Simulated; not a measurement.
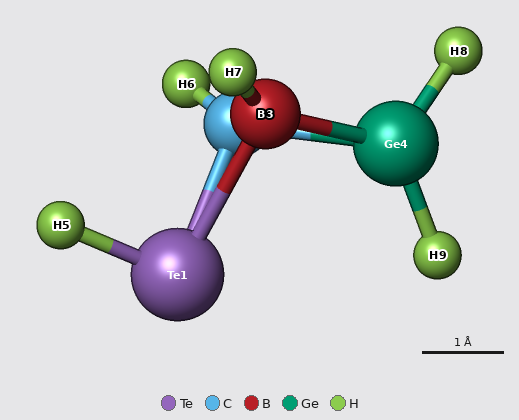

The starting structure (ball-and-stick view, seen at a tilt; atoms are numbered from 1 in the order of the input). Sticks mark near contacts.

## Molecular dynamics, with input and output: CH$_{5}$BGeTe (part 1 of 2)

- system: CH$_{5}$BGeTe
- method: RKS PBE/def2-SVP

The geometry comes from this level: PBE0-D4/def2-TZVP. Figures and captions count atoms from 1; the log counts them from 0 in places.

The program's output
```
Functional definition: PBE
  name "PBE"
  cite "Perdew, Burke & Ernzerhof, Phys. Rev. Lett. 77, 3865 (1996) doi:10.1103/PhysRevLett.77.3865"
  parent pbe
  parameter kappa = 0.804
  parameter beta = 0.06672455060314922
  exchange = pbe_x(kappa = kappa, mu = beta*pi^2/3)
  correlation = pbe_c(beta = beta)
1273 factors; their error is unknown
mean field evaluation 1: about -65566.8954 eV, gradient 7.9e1 eV
mean field evaluation 2: about -65451.4921 eV, gradient 1.6e2 eV
mean field evaluation 4: about -65583.4019 eV, gradient 1.9e1 eV
mean field evaluation 8: about -65584.2042 eV, gradient 1.6e-1 eV
mean field evaluation 16: about -65584.1534 eV, gradient 1.0e-3 eV
mean field -65584.15336644 eV, -2410.1731816807 hartree, gradient 2.0e-5 eV, S^2 0.000000; 0 other end points of the search recorded, 0 dependent functions left out
the calculation of the forces begins
reference -65584.15340195 eV, -2410.1731829857 hartree; 36, 36 occupied and 75, 75 virtual orbitals, 1273 factors
md step     0: t =     0.00 fs  T =   888.9 K  F+E_penalty+E_count = -65584.15336644 eV  E_kin = 1.034080 eV  (29 SCF iters)
these checks for a lower state are left out or cut short: starts, cluster_reference, orbital_swaps, neighbouring_geometries, increment
1273 factors; their error is unknown
mean field -65584.12422957 eV, -2410.1721109208 hartree, gradient 8.9e-6 eV, S^2 0.000000; 0 other end points of the search recorded, 0 dependent functions left out
the calculation of the forces begins
reference -65584.12426505 eV, -2410.1721122245 hartree; 36, 36 occupied and 75, 75 virtual orbitals, 1273 factors
md step     1: t =     1.00 fs  T =   821.1 K  F+E_penalty+E_count = -65584.12422957 eV  E_kin = 0.955189 eV  (30 SCF iters)
[... from here on the SCF iterations and repeated set-up lines of each step are left out, up to the last step ...]
md step     2: t =     2.00 fs  T =   794.5 K  F+E_penalty+E_count = -65584.04235605 eV  E_kin = 0.924270 eV  (30 SCF iters)
md step     3: t =     3.00 fs  T =   654.8 K  F+E_penalty+E_count = -65583.93437967 eV  E_kin = 0.761765 eV  (30 SCF iters)
md step     4: t =     4.00 fs  T =   630.6 K  F+E_penalty+E_count = -65583.82589512 eV  E_kin = 0.733568 eV  (30 SCF iters)
md step     5: t =     5.00 fs  T =   508.2 K  F+E_penalty+E_count = -65583.73021034 eV  E_kin = 0.591158 eV  (29 SCF iters)
md step     6: t =     6.00 fs  T =   434.6 K  F+E_penalty+E_count = -65583.66887460 eV  E_kin = 0.505587 eV  (29 SCF iters)
md step     7: t =     7.00 fs  T =   443.8 K  F+E_penalty+E_count = -65583.65659145 eV  E_kin = 0.516289 eV  (29 SCF iters)
md step     8: t =     8.00 fs  T =   474.5 K  F+E_penalty+E_count = -65583.69025675 eV  E_kin = 0.552025 eV  (29 SCF iters)
md step     9: t =     9.00 fs  T =   562.7 K  F+E_penalty+E_count = -65583.74177283 eV  E_kin = 0.654608 eV  (30 SCF iters)
md step    10: t =    10.00 fs  T =   597.4 K  F+E_penalty+E_count = -65583.75340144 eV  E_kin = 0.694924 eV  (30 SCF iters)
md step    11: t =    11.00 fs  T =   521.7 K  F+E_penalty+E_count = -65583.70417495 eV  E_kin = 0.606886 eV  (30 SCF iters)
md step    12: t =    12.00 fs  T =   482.2 K  F+E_penalty+E_count = -65583.63326822 eV  E_kin = 0.560935 eV  (30 SCF iters)
md step    13: t =    13.00 fs  T =   498.8 K  F+E_penalty+E_count = -65583.57474291 eV  E_kin = 0.580307 eV  (30 SCF iters)
md step    14: t =    14.00 fs  T =   478.8 K  F+E_penalty+E_count = -65583.53217054 eV  E_kin = 0.557033 eV  (30 SCF iters)
md step    15: t =    15.00 fs  T =   422.7 K  F+E_penalty+E_count = -65583.51861444 eV  E_kin = 0.491780 eV  (30 SCF iters)
md step    16: t =    16.00 fs  T =   445.9 K  F+E_penalty+E_count = -65583.56408514 eV  E_kin = 0.518725 eV  (30 SCF iters)
md step    17: t =    17.00 fs  T =   543.8 K  F+E_penalty+E_count = -65583.64131227 eV  E_kin = 0.632664 eV  (30 SCF iters)
md step    18: t =    18.00 fs  T =   624.1 K  F+E_penalty+E_count = -65583.70504438 eV  E_kin = 0.726094 eV  (31 SCF iters)
md step    19: t =    19.00 fs  T =   614.6 K  F+E_penalty+E_count = -65583.72717337 eV  E_kin = 0.714957 eV  (30 SCF iters)
md step    20: t =    20.00 fs  T =   533.7 K  F+E_penalty+E_count = -65583.70999899 eV  E_kin = 0.620907 eV  (30 SCF iters)
md step    21: t =    21.00 fs  T =   540.3 K  F+E_penalty+E_count = -65583.67469613 eV  E_kin = 0.628553 eV  (30 SCF iters)
md step    22: t =    22.00 fs  T =   499.3 K  F+E_penalty+E_count = -65583.62590891 eV  E_kin = 0.580831 eV  (32 SCF iters)
md step    23: t =    23.00 fs  T =   468.4 K  F+E_penalty+E_count = -65583.58161367 eV  E_kin = 0.544856 eV  (31 SCF iters)
md step    24: t =    24.00 fs  T =   508.8 K  F+E_penalty+E_count = -65583.59390332 eV  E_kin = 0.591945 eV  (32 SCF iters)
md step    25: t =    25.00 fs  T =   624.7 K  F+E_penalty+E_count = -65583.66958672 eV  E_kin = 0.726733 eV  (31 SCF iters)
md step    26: t =    26.00 fs  T =   706.2 K  F+E_penalty+E_count = -65583.74579782 eV  E_kin = 0.821572 eV  (30 SCF iters)
md step    27: t =    27.00 fs  T =   754.1 K  F+E_penalty+E_count = -65583.77762776 eV  E_kin = 0.877308 eV  (31 SCF iters)
md step    28: t =    28.00 fs  T =   646.3 K  F+E_penalty+E_count = -65583.76143232 eV  E_kin = 0.751866 eV  (30 SCF iters)
md step    29: t =    29.00 fs  T =   663.1 K  F+E_penalty+E_count = -65583.70532380 eV  E_kin = 0.771432 eV  (31 SCF iters)
these checks for a lower state are left out or cut short: starts, cluster_reference, orbital_swaps, neighbouring_geometries, increment
1273 factors; their error is unknown
mean field -65583.63104576 eV, -2410.1539867498 hartree, gradient 8.3e-6 eV, S^2 0.000000; 0 other end points of the search recorded, 0 dependent functions left out
the calculation of the forces begins
reference -65583.63108129 eV, -2410.1539880558 hartree; 36, 36 occupied and 75, 75 virtual orbitals, 1273 factors
1273 factors; their error is unknown
mean field evaluation 256: about -65581.6280 eV, gradient 2.4e1 eV
mean field -65583.63104576 eV, -2410.1539867498 hartree, gradient 8.9e-6 eV, S^2 0.000000; 1 other end points of the search recorded, 0 dependent functions left out
the calculation of the forces begins
reference -65583.63108129 eV, -2410.1539880558 hartree; 36, 36 occupied and 75, 75 virtual orbitals, 1273 factors
md step    30: t =    30.00 fs  T =   548.0 K  F+E_penalty+E_count = -65583.63104576 eV  E_kin = 0.637542 eV  (31 SCF iters)
```

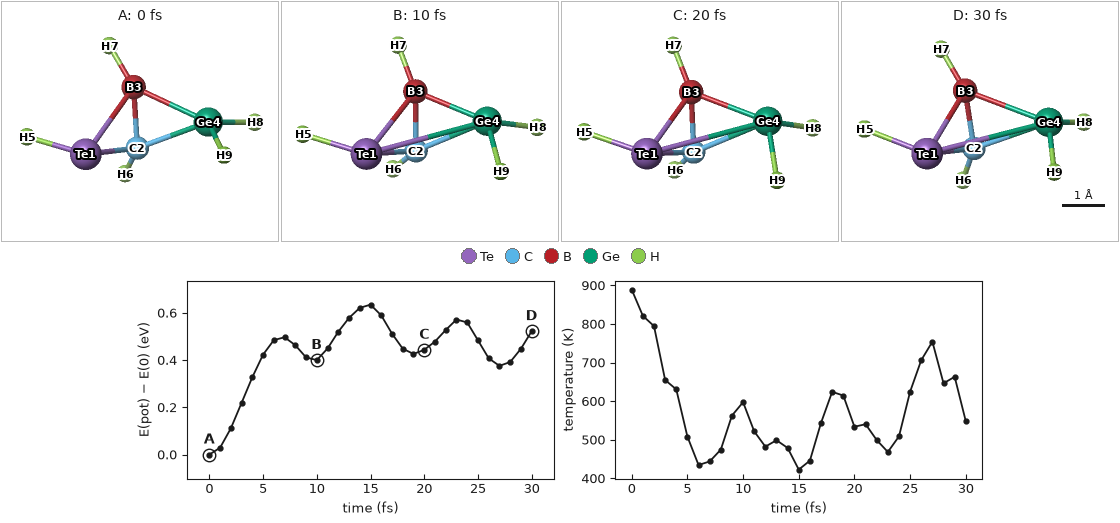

Frames of the molecular dynamics (ball-and-stick, seen at a tilt) above the curves, on which the letters mark them. The trajectory kept here has 31 frames over 30 fs. The temperature starts at 889 K, ranges from 423 to 889 K and averages 572 K over the second half. The potential energy ends 0.522 eV above its first value. After an unweighted best fit of the last frame on the first, the root-mean-square displacement is 0.20 Å, and H9 has moved furthest (0.33 Å).

```
Total energy: -65583.63108129 eV, -2410.1539880558 hartree
Atom 0 at    -1.425810     1.040127     0.694662 Å, force    -1.148557     1.054482     0.067271 eV/Å
Atom 1 at    -0.384877     0.001686    -0.934098 Å, force    -0.701119    -0.252478    -0.930751 eV/Å
Atom 2 at     0.616177     0.796802    -0.130654 Å, force     0.211024    -1.685689    -0.164092 eV/Å
Atom 3 at     0.613177    -1.329676     0.451436 Å, force     1.052686     2.303702    -0.822881 eV/Å
Atom 4 at    -1.338072     2.635447     0.005251 Å, force    -0.335029    -0.481146     0.203137 eV/Å
Atom 5 at    -0.951112    -0.104622    -1.942080 Å, force     0.978264     0.217804     1.441960 eV/Å
Atom 6 at     1.323363     1.731683    -0.209659 Å, force     0.759733     0.505700     0.084348 eV/Å
Atom 7 at     1.271767    -2.140187    -0.622517 Å, force     0.311847    -0.894619    -0.617101 eV/Å
Atom 8 at    -0.609688    -1.920812     1.027167 Å, force    -1.128849    -0.767758     0.738110 eV/Å
Dipole moment:    -0.392165     0.187630     0.035427 e Å
```

Trajectory as extended XYZ (Å, eV, eV/Å), 22 of the 31 frames kept, from step=0 to step=30
```
9
Properties=species:S:1:pos:R:3:forces:R:3 step=0 time_fs=0.0 energy=-65584.15337 temperature=888.9
Te   -1.4266    1.1022    0.7196   -0.4193  -0.0390   0.5777
C    -0.3117   -0.0304   -0.7214    0.0435  -0.2191  -0.1195
B     0.8134    0.6022    0.1062    0.0288  -0.0635   0.2090
Ge    0.5593   -1.3685    0.4871    0.2686  -0.1360   0.2262
H    -1.2977    2.5601   -0.0773    0.0248   0.3887  -0.2059
H    -0.6861   -0.0015   -1.7373   -0.2142  -0.0260  -0.6424
H     1.5817    1.5081    0.0579    0.3588   0.3767  -0.0303
H     1.2724   -2.4314   -0.3546    0.0807  -0.1699  -0.1601
H    -0.4162   -1.9869    1.5026   -0.1716  -0.1120   0.1452
9
Properties=species:S:1:pos:R:3:forces:R:3 step=1 time_fs=1.0 energy=-65584.12423 temperature=821.1
Te   -1.4261    1.0992    0.7202   -0.4685   0.1137   0.5543
C    -0.3187   -0.0314   -0.7255    0.0145  -0.2329  -0.1031
B     0.7992    0.5925    0.0999    0.2795   0.3100   0.3598
Ge    0.5634   -1.3614    0.4871   -0.3952  -0.7046   0.8088
H    -1.3026    2.5751   -0.0682    0.0275   0.2247  -0.1318
H    -0.6812    0.0446   -1.7366   -0.2996  -0.0833  -0.8716
H     1.5790    1.4908    0.0671    0.3361   0.3528  -0.0420
H     1.2730   -2.4299   -0.3439    0.1080  -0.2230  -0.2148
H    -0.4866   -2.0169    1.4961    0.3977   0.2424  -0.3596
9
Properties=species:S:1:pos:R:3:forces:R:3 step=3 time_fs=3.0 energy=-65583.93438 temperature=654.8
Te   -1.4246    1.0943    0.7213   -0.5680   0.4016   0.5134
C    -0.3274   -0.0331   -0.7357   -0.4500  -0.1864  -0.9625
B     0.7713    0.5742    0.0901    0.9282   1.1927   0.6469
Ge    0.5711   -1.3480    0.4876   -1.3490  -1.6867   1.4754
H    -1.3207    2.6098   -0.0475    0.0469  -0.1150  -0.0004
H    -0.6814    0.1308   -1.7543   -0.1281  -0.2644  -0.4323
H     1.5819    1.4564    0.0888    0.1906   0.2179  -0.0678
H     1.2701   -2.4339   -0.3219    0.1482  -0.2810  -0.2938
H    -0.6174   -2.0715    1.4760    1.1813   0.7213  -0.8788
9
Properties=species:S:1:pos:R:3:forces:R:3 step=4 time_fs=4.0 energy=-65583.82590 temperature=630.6
Te   -1.4238    1.0920    0.7215   -0.6131   0.5544   0.4990
C    -0.3324   -0.0342   -0.7431   -0.7350  -0.0405  -1.6010
B     0.7593    0.5676    0.0855    1.2035   1.5957   0.7023
Ge    0.5744   -1.3415    0.4881   -1.6230  -2.0593   1.5759
H    -1.3351    2.6299   -0.0365    0.0627  -0.2957   0.0612
H    -0.6941    0.1742   -1.7704    0.0879  -0.4394   0.0935
H     1.5873    1.4426    0.0940    0.0738   0.1143  -0.0760
H     1.2628   -2.4404   -0.3111    0.1752  -0.2836  -0.3242
H    -0.6625   -2.0943    1.4554    1.3681   0.8542  -0.9307
9
Properties=species:S:1:pos:R:3:forces:R:3 step=6 time_fs=6.0 energy=-65583.66888 temperature=434.6
Te   -1.4232    1.0881    0.7218   -0.6740   0.6659   0.4905
C    -0.3451   -0.0370   -0.7620   -1.0853   0.3914  -2.5582
B     0.7407    0.5554    0.0768    1.5358   2.2735   0.6309
Ge    0.5801   -1.3291    0.4889   -1.8446  -2.7585   1.4532
H    -1.3597    2.6532   -0.0139    0.0982  -0.4602   0.0985
H    -0.7182    0.2450   -1.8120    0.4790  -0.8219   1.0760
H     1.5991    1.4197    0.0979   -0.1592  -0.0837  -0.0913
H     1.2411   -2.4604   -0.3024    0.1846  -0.1596  -0.2916
H    -0.7070   -2.1140    1.3891    1.4655   0.9530  -0.8079
9
Properties=species:S:1:pos:R:3:forces:R:3 step=7 time_fs=7.0 energy=-65583.65659 temperature=443.8
Te   -1.4233    1.0864    0.7212   -0.6897   0.6815   0.4787
C    -0.3524   -0.0374   -0.7729   -1.0130   0.5489  -2.5458
B     0.7335    0.5508    0.0741    1.5717   2.4773   0.5162
Ge    0.5833   -1.3240    0.4890   -1.8155  -3.0471   1.2576
H    -1.3683    2.6605   -0.0036    0.1116  -0.4961   0.1024
H    -0.7241    0.2677   -1.8232    0.5260  -0.9103   1.1819
H     1.6077    1.4061    0.0993   -0.2502  -0.1384  -0.0984
H     1.2333   -2.4717   -0.3046    0.1616  -0.0346  -0.2322
H    -0.7093   -2.1090    1.3415    1.3975   0.9188  -0.6603
9
Properties=species:S:1:pos:R:3:forces:R:3 step=9 time_fs=9.0 energy=-65583.74177 temperature=562.7
Te   -1.4238    1.0828    0.7196   -0.7109   0.5834   0.4983
C    -0.3697   -0.0370   -0.7994   -0.2656   0.5658  -1.0694
B     0.7195    0.5480    0.0722    1.3276   2.4595   0.1460
Ge    0.5906   -1.3156    0.4897   -1.4823  -3.3476   0.6477
H    -1.3742    2.6658    0.0281    0.1277  -0.4260   0.0474
H    -0.7242    0.2920   -1.8033    0.1827  -0.6986   0.1376
H     1.6217    1.3723    0.0987   -0.2830  -0.0703  -0.1027
H     1.2124   -2.4950   -0.3229    0.1210   0.2564  -0.0835
H    -0.6824   -2.0781    1.2354    0.9828   0.6774  -0.2213
9
Properties=species:S:1:pos:R:3:forces:R:3 step=10 time_fs=10.0 energy=-65583.75340 temperature=597.4
Te   -1.4237    1.0805    0.7190   -0.7356   0.5025   0.5137
C    -0.3799   -0.0341   -0.8134    0.3430   0.3470   0.2489
B     0.7134    0.5488    0.0708    1.0086   2.2607  -0.0687
Ge    0.5942   -1.3122    0.4901   -1.0998  -3.3003   0.2023
H    -1.3772    2.6642    0.0445    0.1338  -0.3478   0.0083
H    -0.7206    0.2920   -1.7849   -0.1829  -0.3741  -0.9182
H     1.6151    1.3592    0.0963   -0.1339   0.0834  -0.0961
H     1.2029   -2.5041   -0.3381    0.1074   0.4037  -0.0029
H    -0.6591   -2.0541    1.1707    0.5594   0.4249   0.1126
```

The run behind this (9 atoms in its input) took 38 s of wall time on 4 threads of Arm Neoverse V1. Launch command: `dft run in.yaml --threads 4 --pin off --events-out ev --progress --plain --max-ram 10444MiB`. The host was shared, so the time is rough. The program was a development build.
